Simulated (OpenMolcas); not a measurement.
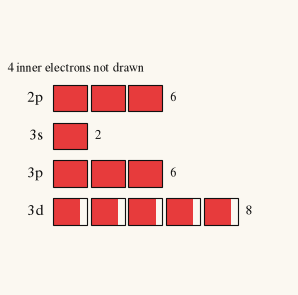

Figure 1. The outer shells of the leading configuration of the lowest level: a box for each of the 2l + 1 orbitals, shaded by the share of the shell that is filled, with the electron count at the right.

# Cu³⁺: multiconfigurational calculation

- system: Cu³⁺, among 5 point charges of −1.5 e at 1.78 Å, square pyramid (C4v), axial distortion 1.03, whose field is part of the energies.
- method: state-averaged SS-CASPT2, IPEA shift 0.25, imaginary shift 0.1 hartree, closed shells 3s 3p correlated, active space 8 electrons in the shell 3d, basis ANO-RCC-VDZP, DKH2 scalar Hamiltonian, spin-orbit coupling by RASSI with atomic mean-field integrals (OpenMolcas)

The input:
```
&GATEWAY
Coord
1

Cu 0.0 0.0 0.0
Basis=ANO-RCC-VDZP
Group=NoSym
NoMove
AngMom=0.0 0.0 0.0
AMFI
XField
5 Angstrom 0
1.780000 0.000000 0.000000 -1.500000
0.000000 1.780000 0.000000 -1.500000
-1.780000 0.000000 0.000000 -1.500000
0.000000 -1.780000 0.000000 -1.500000
0.000000 0.000000 1.833400 -1.500000
&SEWARD
&RASSCF
FileOrb=start.orb
Symmetry=1
Spin=3
nActEl=8 0 0
Inactive=9
Ras2=5
CIRoot=10 10 1
SDav=10
CIMx=300
Iter=120 100
PrWF=0.3
OrbListing=Nothing
MaxOrb=0
>>> COPY $Project.JobIph JOB001
&RASSCF
FileOrb=start.orb
Symmetry=1
Spin=1
nActEl=8 0 0
Inactive=9
Ras2=5
CIRoot=15 15 1
SDav=15
CIMx=300
Iter=120 100
PrWF=0.3
OrbListing=Nothing
MaxOrb=0
>>> COPY $Project.JobIph JOB002
&RASSI
NrOfJobIphs=2 10 15
1 2 3 4 5 6 7 8 9 10
1 2 3 4 5 6 7 8 9 10 11 12 13 14 15
IphNames
JOB001
JOB002
EJob
SpinOrbit
DIPRint=1.0
SOCoupling=1000.0
Subsets=2
Property=9
'ANGMOM' 1 'ANGMOM' 2 'ANGMOM' 3 'MLTPL  1' 1 'MLTPL  1' 2 'MLTPL  1' 3
'AMFI' 1 'AMFI' 2 'AMFI' 3
SOProperty=3
'ANGMOM' 1 'ANGMOM' 2 'ANGMOM' 3
>>> COPY JOB001 $Project.JobIph
&CASPT2
Multistate=10 1 2 3 4 5 6 7 8 9 10
NoMult
Frozen=5
IPEA=0.25
Imaginary=0.1
MaxIter=60
WThr=0.0 0.3 0.05
PrWF=0.5
NoMix
>>> COPY JOB002 $Project.JobIph
&CASPT2
Multistate=15 1 2 3 4 5 6 7 8 9 10 11 12 13 14 15
NoMult
Frozen=5
IPEA=0.25
Imaginary=0.1
MaxIter=60
WThr=0.0 0.3 0.05
PrWF=0.5
NoMix
```

The file start.orb holds starting orbitals from an earlier step. A driver script formed the levels outside the program, from RASSI's spin-orbit matrix and the CASPT2 energies (for multi-state variants, the effective Hamiltonian), averaged over the components of each term or state. The log and the time are those of the CASPT2 step.

Hardware: 1 CPU thread, shared host.

Run as:
```bash
OMP_NUM_THREADS=1 MOLCAS_MEM=1689 MOLCAS_PROJECT=a pymolcas a.inp > a.log  # once for each step of the input, in one work folder
```

The program's output (extracts):
```
--- CASPT2 ---
Orbital specifications:
      -----------------------

      Symmetry species                           1
                                                 a
      Frozen orbitals                            5
      Inactive orbitals                          4
      Active orbitals                            5
      Secondary orbitals                        20
      Deleted orbitals                           0
      Number of basis functions                 34
Type of calculation                        SS-CASPT2
      Fock operator                              state-specific
      IPEA shift                                 0.25
      Real shift                                 0.00
      Imaginary shift                            0.10
      The input orbitals will be transformed to quasi-canonical
Reference energy:       -1657.5933839123
      E2 (Non-variational):      -0.4190519395
      Shift correction:          -0.0000827938
      E2 (Variational):          -0.4191347333
      Total energy:           -1658.0125186456
      Residual norm:              0.0000001960
      Reference weight:           0.94939
      Contributions to the CASPT2 correlation energy
      Active & Virtual Only:         -0.2038663909
      One Inactive Excited:          -0.1659132206
      Two Inactive Excited:          -0.0492723280
Reference energy:       -1657.5890044407
      E2 (Non-variational):      -0.4218433551
      Shift correction:          -0.0000839940
      E2 (Variational):          -0.4219273491
      Total energy:           -1658.0109317899
      Residual norm:              0.0000002155
      Reference weight:           0.94855
      Contributions to the CASPT2 correlation energy
      Active & Virtual Only:         -0.2057498627
      One Inactive Excited:          -0.1666898087
      Two Inactive Excited:          -0.0494036837
::    CASPT2 Root  1     Total energy:  -1658.01251865
::    CASPT2 Root  2     Total energy:  -1658.01093179
::    CASPT2 Root  3     Total energy:  -1658.01093179
::    CASPT2 Root  4     Total energy:  -1657.99464839
::    CASPT2 Root  5     Total energy:  -1657.99860467
::    CASPT2 Root  6     Total energy:  -1657.99402865
::    CASPT2 Root  7     Total energy:  -1657.99402865
::    CASPT2 Root  8     Total energy:  -1657.92833684
::    CASPT2 Root  9     Total energy:  -1657.89877290
::    CASPT2 Root 10     Total energy:  -1657.89877289
--- CASPT2 ---
Orbital specifications:
      -----------------------

      Symmetry species                           1
                                                 a
      Frozen orbitals                            5
      Inactive orbitals                          4
      Active orbitals                            5
      Secondary orbitals                        20
      Deleted orbitals                           0
      Number of basis functions                 34
Type of calculation                        SS-CASPT2
      Fock operator                              state-specific
      IPEA shift                                 0.25
      Real shift                                 0.00
      Imaginary shift                            0.10
      The input orbitals will be transformed to quasi-canonical
Reference energy:       -1657.5134398551
      E2 (Non-variational):      -0.4349099465
      Shift correction:          -0.0000881758
      E2 (Variational):          -0.4349981223
      Total energy:           -1657.9484379774
      Residual norm:              0.0000000780
      Reference weight:           0.94656
      Contributions to the CASPT2 correlation energy
      Active & Virtual Only:         -0.2110228937
      One Inactive Excited:          -0.1675575913
      Two Inactive Excited:          -0.0563294615
Reference energy:       -1657.5014657898
      E2 (Non-variational):      -0.4359027551
      Shift correction:          -0.0000881299
      E2 (Variational):          -0.4359908850
      Total energy:           -1657.9374566748
      Residual norm:              0.0000001060
      Reference weight:           0.94626
      Contributions to the CASPT2 correlation energy
      Active & Virtual Only:         -0.2105213999
      One Inactive Excited:          -0.1682841575
      Two Inactive Excited:          -0.0570971976
::    CASPT2 Root  1     Total energy:  -1657.94843798
::    CASPT2 Root  2     Total energy:  -1657.93745667
::    CASPT2 Root  3     Total energy:  -1657.93745668
::    CASPT2 Root  4     Total energy:  -1657.93308079
::    CASPT2 Root  5     Total energy:  -1657.92133265
::    CASPT2 Root  6     Total energy:  -1657.91017538
::    CASPT2 Root  7     Total energy:  -1657.90398305
::    CASPT2 Root  8     Total energy:  -1657.88619955
::    CASPT2 Root  9     Total energy:  -1657.88619955
::    CASPT2 Root 10     Total energy:  -1657.86800650
::    CASPT2 Root 11     Total energy:  -1657.86568751
::    CASPT2 Root 12     Total energy:  -1657.85922169
::    CASPT2 Root 13     Total energy:  -1657.85922170
::    CASPT2 Root 14     Total energy:  -1657.85795981
::    CASPT2 Root 15     Total energy:  -1657.72232334
```

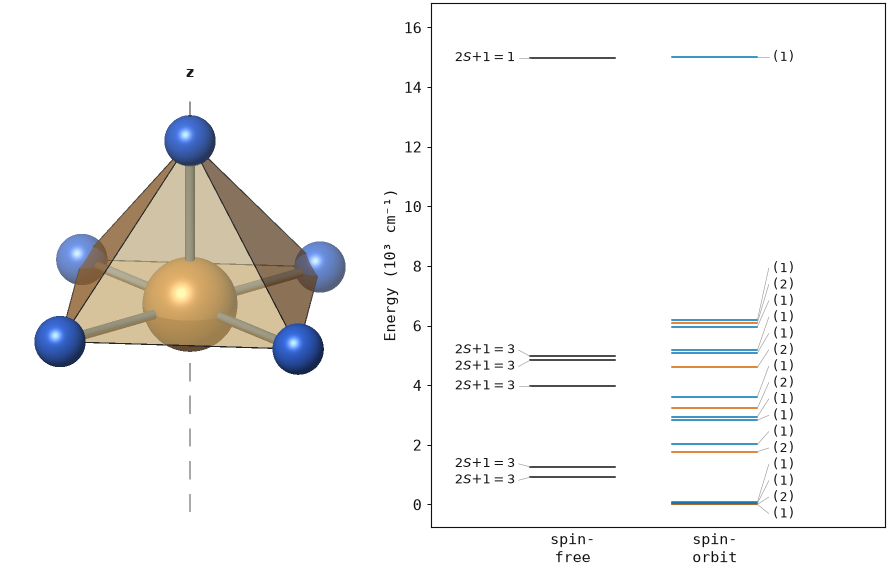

Figure 2. Cu³⁺ (3d⁸) among 5 point charges of −1.5 e at 1.78 Å, arranged as: square pyramid (C4v), axial distortion 1.03, with its levels. Labels give the representation in O, Td, D4 or D3 as the site allows (double group for half-integer spin) where it could be assigned and, in brackets, the degeneracy; spin-free states, where drawn, share the zero of the spin-orbit levels. The ground level is non-degenerate, 100 % from states of spin multiplicity 3. The next level lies at 3.0 cm⁻¹.

Key numbers:

- outcome: converged
- energy of the lowest spin-free term: −1658.01252 hartree
- energy of the lowest spin-orbit level: −1658.01668 hartree
- CASPT2 correlation energy: −0.4191 hartree
- largest spread among components of a term: 0.0 cm⁻¹
- lowest reference weight: 0.942
- wall time: 1.6 s

Remarks:

Limits: point charges lack covalency, field too small at true ligand charges.
